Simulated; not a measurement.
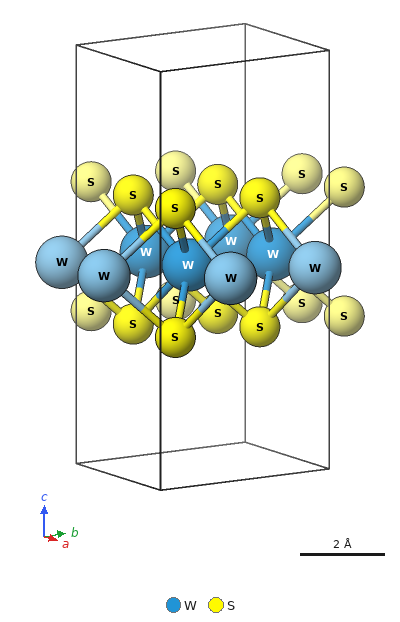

Figure 1. The input geometry (ball-and-stick view of the 2 × 2 repeat of the cell, with the vacuum cut short, seen slightly off an axis; neighbours outside the cell are drawn fainter). Near neighbours in the crystal (not all of them lie inside the picture): W has 6 S at 2.36 to 2.39 Å; S has 3 W at 2.36 to 2.39 Å.

# Single-point calculation, with input and output: WS$_{2}$

WS$_{2}$ (Amm2, 3 atoms in the cell), computed with DFT PBEsol+D3(BJ), scalar-relativistic, plane waves, PAW, PAW set soft_1, no spin polarisation.

The structure derives from a Materials Project entry. Figures and captions count atoms from 1; the log counts them from 0 in places.

Input:
```yaml
crystal:
  lattice:
    - [3.0980093728, 0.0, 0.0]
    - [-1.5490046864, 2.682954818, 0.0]
    - [0.0, 0.0, 16.7969541989]
  atoms:
    - { symbol: W, position: [0.3320441329, 0.6640882657, 0.0] }
    - { symbol: S, position: [0.6703629645, 0.3407259289, 0.9071511715] }
    - { symbol: S, position: [0.6703629645, 0.3407259289, 0.0928488285] }
basis:
  ecutwfc: 420
kpoints:
  mp_grid: { grid: [12, 12, 2] }
hamiltonian:
  xc: pbesol
  pseudopotentials: { kind: paw, paw: { folder: soft_1 } }
  dispersion: d3bj
scf:
  occupations: { method: gaussian, width: 0.05 }
output:
  forces: true
  stress: true
  eigenvalues: true
  write_density: true
  write_potential: true
  elf: true
  volumetric_format: npy
```

Run on 1 thread of AMD EPYC (Zen 5), 64 GiB of memory available, shared host.

Run as:
```bash
dft run input.yaml --threads 1 --pin off --max-ram 2048MiB --backend cpu --events-out ev --progress --plain --runs-dir out
```

Log:
```
Warning: [file] the record states the generating functional pbe (its physics header spells it `PBE`), which answers neither for hamiltonian.xc's functional nor for the pbesol family's — results may be inconsistent (PPs are generated against a specific XC)
Warning: [file] the record states the generating functional pbe (its physics header spells it `PBE`), which answers neither for hamiltonian.xc's functional nor for the pbesol family's — results may be inconsistent (PPs are generated against a specific XC)
Engine: dft, x86_64-unknown-linux-gnu
Pseudopotentials: kind: paw
Pseudopotential: W, paw, valence charge 14, recommended cutoff 420 eV (normal), [file]
Pseudopotential: S, paw, valence charge 6, recommended cutoff 420 eV (normal), [file]
Functional definition: PBEsol
  exchange = pbesol_x
  correlation = pbesol_c
Crystal: 3 atoms, lattice volume = 139.613 Å³
Basis set: ecut = 420 eV, 2697 PW (Γ), exchange–correlation on 48×48×240 points (8 copies of the dense FFT grid, shifted against one another)
Bands: 17, of which v1, the nominal top of the filled ones, is band 13 counted from 1 (12 counted from 0)
Symmetry: 4 space group operations
Space group: Amm2 (ITA 38), of the structure as read, at distance tolerance 5.2e-5 Å
k-points: 86 of 288 (time reversal used)
Non-local potential: W, projectors of the file, l = 0: 3, l = 1: 2, l = 2: 2, l = 3: 1
Non-local potential: S, projectors of the file, l = 0: 2, l = 1: 2, l = 2: 1
PAW form: soft (Blöchl's): semilocal exchange-correlation on the pseudo side does not see the compensation charge
PAW frozen core: W, regenerated for the run's functional, and the local potential with it (the file was generated under x = pbe(κ = 0.804, μ = 0.2195149727645171), c = pbe(β = 0.06672455060314922))
PAW frozen core: S, regenerated for the run's functional, and the local potential with it (the file was generated under x = pbe(κ = 0.804, μ = 0.2195149727645171), c = pbe(β = 0.06672455060314922))
PAW one-centre angular grid: W, 590 points (default); XC on 64 Gauss nodes
PAW one-centre angular grid: S, 110 points (default); XC on 64 Gauss nodes
Initial density: superposition of atomic densities (neutral atoms: chi_scale 0, normalization atom)
Initial wavefunctions: pseudopotential atomic-orbital guess
Functional: x = pbesol(κ = 0.804, μ = 0.12345679012345678), c = pbesol(β = 0.046)
SCF iter   1: F=—  HF=-12031.260195 eV  |F-HF|=—  |Δ(HF+E_count)|=         —  Δρ=2.77e-2  dr2=1.35e0  ethr=3.10e-3  ⟨swp⟩=11.2  Hψ=12425  notcnv=0
preconditioner: auto → none  [insulator: Δε(μ)=2.055 eV  Ē_g=9.338 eV  σ=0.050 eV  W_gap=1.00  n_scr=10 (ndim 8)  ℏωp=13.3 eV  f_vac=0.596  D(μ)=0.00/eV (n_scr^D=0)  ε∞_Penn≈3.0]
SCF iter   2: F=—  HF=-12030.843656 eV  |F-HF|=—  |Δ(HF+E_count)|=   4.17e-1  Δρ=1.13e-2  dr2=2.09e-1  ethr=3.10e-3  ⟨swp⟩=4.1  Hψ=4327  notcnv=0
SCF iter   3: F=—  HF=-12030.853442 eV  |F-HF|=—  |Δ(HF+E_count)|=   9.79e-3  Δρ=8.89e-3  dr2=3.31e-1  ethr=8.05e-4  ⟨swp⟩=4.5  Hψ=3195  notcnv=0
SCF iter   4: F=—  HF=-12030.803470 eV  |F-HF|=—  |Δ(HF+E_count)|=   5.00e-2  Δρ=4.53e-3  dr2=2.75e-2  ethr=8.05e-4  ⟨swp⟩=3.1  Hψ=2997  notcnv=0
SCF iter   5: F=—  HF=-12030.798375 eV  |F-HF|=—  |Δ(HF+E_count)|=   5.09e-3  Δρ=8.26e-4  dr2=1.09e-3  ethr=1.06e-4  ⟨swp⟩=2.3  Hψ=2337  notcnv=0
SCF iter   6: F=—  HF=-12030.798233 eV  |F-HF|=—  |Δ(HF+E_count)|=   1.42e-4  Δρ=1.41e-4  dr2=3.42e-5  ethr=4.20e-6  ⟨swp⟩=2.5  Hψ=2449  notcnv=0
SCF iter   7: F=—  HF=-12030.798258 eV  |F-HF|=—  |Δ(HF+E_count)|=   2.54e-5  Δρ=3.81e-5  dr2=2.09e-6  ethr=1.31e-7  ⟨swp⟩=3.0  Hψ=2777  notcnv=0
SCF iter   8: F=-12030.798258 eV  HF=-12030.798258 eV  |F-HF|=6.36e-9  |Δ(HF+E_count)|=   2.65e-7  Δρ=6.59e-6  dr2=4.39e-8  ethr=3.85e-10  ⟨swp⟩=13.5  Hψ=15266  notcnv=0
SCF 1 converged in 8 iterations: F = -12030.798258 eV  dr2 = 4.39e-8
  greatest PAW one-centre occupation: 0.999 electrons in one spin orbital (limit 2), on the W atom at site 0 (counted from 0), in its partial waves of l = 0
WARN: The input density's exchange-correlation potential varies sharply where the density is thin. Do not read a vacuum level from v_tot or v_xc, or from such a field of the output density. On a cell that repeats whose density bears no net charge and no dipole along the vacuum's axis use v_es (v_loc + v_h of the components); under efield.dipole_correction with no amplitude use v_es + v_field, which holds any external_charges[].barrier, or the levels of the report's work_function block, which leave it out; under a non-zero efield.amplitude the vacuum is tilted and has no level; on a cell that repeats and bears such a dipole with no correction it is tilted too, and efield.dipole_correction with no amplitude gives each side of its ramp a level where efield: is served; in a cell that repeats whose density bears a net charge (total_charge, or a fill off its count) it is curved and has none; of a slab under crystal.periodic whose density bears no net charge use v_es, which has a level on each side, short of where the two are joined; of another it falls or rises all the way out and has none; of a slab beside external_charges read slab_vacuum_level instead, which it has where they leave it neutral. The grid or the basis barely resolves most such structure, and the values can differ between equally converged runs; as a rule a tighter scf.convergence.dr2_threshold does not remove it. Where the density itself ripples (under the LDA too) a higher basis.ecutwfc lessens it. The files hold the spikes' plane waves up to the density's cutoff. Files: v_tot and the like, and their columns of v_z.tsv (output.write_potential); v_xc and the like, and their columns of v_comp_z.tsv (output.write_potential_components); where files of the output density stand in their place, no point of their own thin density is over the threshold below, and this is of outcome.potential() and, of a run that writes arrays (npy), the arrays of these names. Measured: with its Gaussian average of σ = 0.25 Å subtracted twice, the exchange-correlation potential is over 0.1 eV at 5 of the grid points where the equally averaged density (valence and model cores) is under 1e-3 e/Å³, and 0.187 eV at the most among them, at an averaged density of 1.3e-8 e/Å³. See output.write_potential in the manual, Limitations
SCF converged after 8 iterations
Free energy (F): -12030.798258 eV
Harris-Foulkes:  -12030.798258 eV  (|F-HF|=6.36e-9)
Internal energy: -12030.798258 eV  (E = F + TS)
E sigma→0 (E₀):  -12030.798258 eV
Fermi energy:    1.624623 eV
--- Per-component energies (eV) ---
  E_band       = -459.036923
  E_kinetic    = 638.464946
  E_local      = -12784.088650  (includes V_loc(G=0)·N_el)
  E_nonlocal   = 47.002916
  E_hartree    = 6111.258629
  E_xc         = -444.038261
  E_vxc        = -399.021373  (∫ρ·V_xc dr)
  E_paw        = -9635.988643  (= ΣΔE_a)
  E_vpaw       = -183.892901  (= ΣTr[D̂ρ^β])
  E_aug_tail   = 0.000152  (compensation charges beyond the density's cutoff)
  E_ewald      = 4037.018877
  E_disp       = -0.773981  (pairwise vdW)
  E_core_change = 0.345757  (= ΣΔE_core)
  E_smearing   = -0.000000  (= −TS)
  E_closure    = 0.000000  (closes the sum)
  Σ components = -12030.798258   (vs F -12030.798258, Δ=0.00e0)
--- Forces (eV/Å), atoms counted from 1 ---
  atom   1  W      0.00000000     0.64188409     0.00000000
  atom   2  S     -0.00000000    -0.32094470    -0.49556250
  atom   3  S     -0.00000000    -0.32094470     0.49556250
  max |Σ_I F_I| component: 5.31e-6 eV/Å
--- Stress (GPa, compression-positive) ---
        1.910492       0.000000      -0.000000
        0.000000       1.356472      -0.000000
       -0.000000      -0.000000       1.755532
  P = ⅓ Tr σ = 1.6742 GPa (16.742 kbar)
--- Band table (eV; the first three rows and the last of 86) ---
  k-point 0: bands = ["-73.1510", "-37.4915", "-37.2413", "-37.2322", "-14.5165", "-12.7295", "-6.0937", "-2.3056", "-2.2402", "-1.6796", "-1.0505", "-0.7816", "0.3896", "3.5979", "3.8782", "3.9047", "4.0059"]
  k-point 1: bands = ["-73.1510", "-37.4915", "-37.2413", "-37.2322", "-14.5165", "-12.7295", "-6.0937", "-2.3057", "-2.2402", "-1.6796", "-1.0505", "-0.7816", "0.3896", "3.5978", "3.8782", "3.9047", "4.0059"]
  k-point 2: bands = ["-73.1494", "-37.4858", "-37.2634", "-37.2485", "-14.3880", "-12.6814", "-5.9442", "-2.6215", "-2.1126", "-2.0199", "-1.2389", "-0.6855", "0.3581", "3.5105", "3.6452", "3.7639", "4.1259"]
  k-point 85: bands = ["-73.1258", "-37.6123", "-37.4237", "-37.4042", "-12.0917", "-11.8819", "-5.3958", "-4.9258", "-3.6083", "-3.1437", "-2.8244", "-1.3339", "-0.0166", "3.1844", "4.0722", "4.2893", "6.2542"]
```

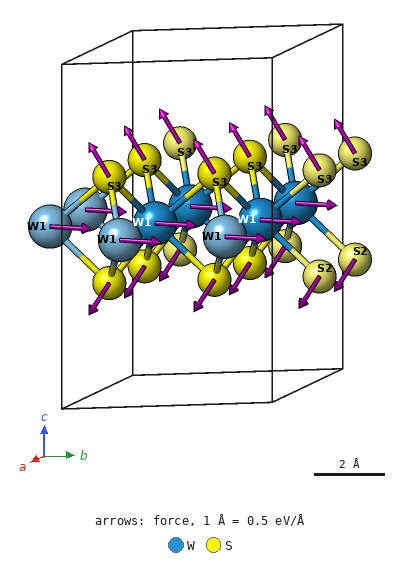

Figure 2. Forces on the atoms as pink arrows (ball-and-stick view of the 2 × 2 repeat of the cell, with the vacuum cut short, seen slightly off an axis; neighbours outside the cell are drawn fainter; atoms are numbered from 1 in the order of the input). The largest act on W1 (0.64 eV/Å); S2, S3 (0.59 eV/Å). The geometry is not a stationary point of this energy.

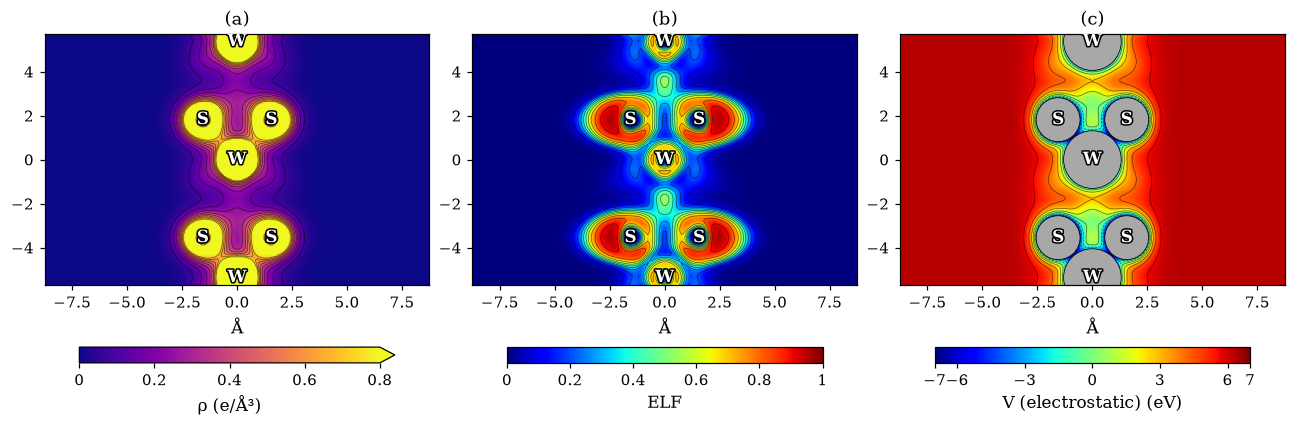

Figure 3. (a) valence electron density; (b) ELF; (c) electrostatic potential energy of an electron on the (010) plane of the conventional cell. Grey discs, where drawn, cover atomic cores. The plane passes through W and S nuclei. The density dies away to nearly zero in the voids. The ELF has a maximum of about 0.55 in the space between the atoms. The strong features right at W lie inside the PAW spheres (semicore, d or f shells) and say nothing about bonding. Outside the cores the potential energy rises away from the atoms and is highest about 2.9 Å from the nearest atoms; outside the discs it spans about 13 eV, and its zero is arbitrary. Core electrons are frozen (PAW), so the fields are smoothed inside the atomic spheres.

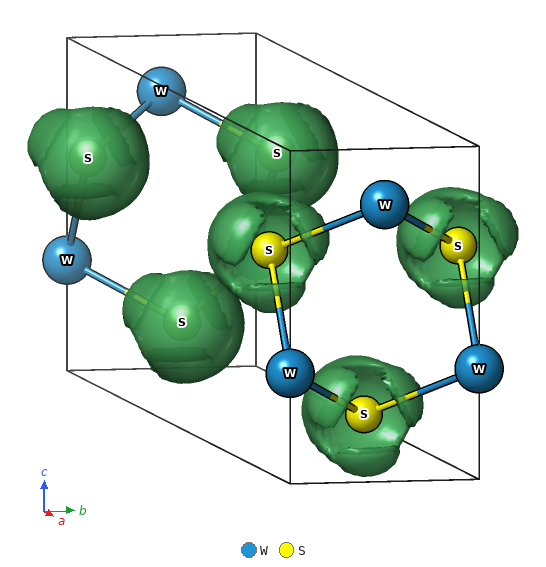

Figure 4. Isosurface of the electron localisation function at 0.8 (green), seen slightly off an axis. Core shells and regions of very low density are left out. Sticks mark near contacts. The outline is the cell set on symmetry axes. Along the contacts the grid gives the following. W–S (2.36 Å): the ELF is about 0.50 at the midpoint.

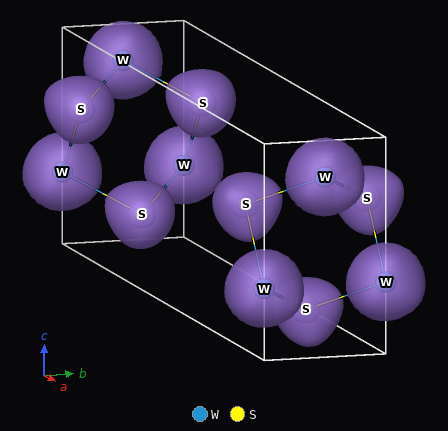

Figure 5. Isosurface of the valence charge density (pseudo) at 0.8 e/Å³ (purple), seen slightly off an axis. Sticks mark near contacts. The outline is the cell set on symmetry axes. At this value the density breaks into separate islands; it holds about 55 % of the electrons treated as valence (semicore included). It is pinched off along the W–S (2.36 Å) contacts. On the grid the lowest density along these lines, outside the cores, is 0.68 e/Å³ (W–S, 2.36 Å).

Summary:

```csv
quantity,value
outcome,converged
space group (tolerance 0.01 Å),Amm2 (38)
electrons treated,26
free energy,−12030.7983 eV
Fermi energy,1.625 eV
gap on the k-point mesh,2.01 eV
pressure,1.67 GPa
largest force (length of the vector),0.642 eV/Å
wall time,8.4 s
peak memory,0.52 GiB
```

Notes:

Warnings of the run: the PAW datasets were made with another functional; the exchange-correlation potential is rough where the density is thin. Spin–orbit coupling is left out, which matters for W.
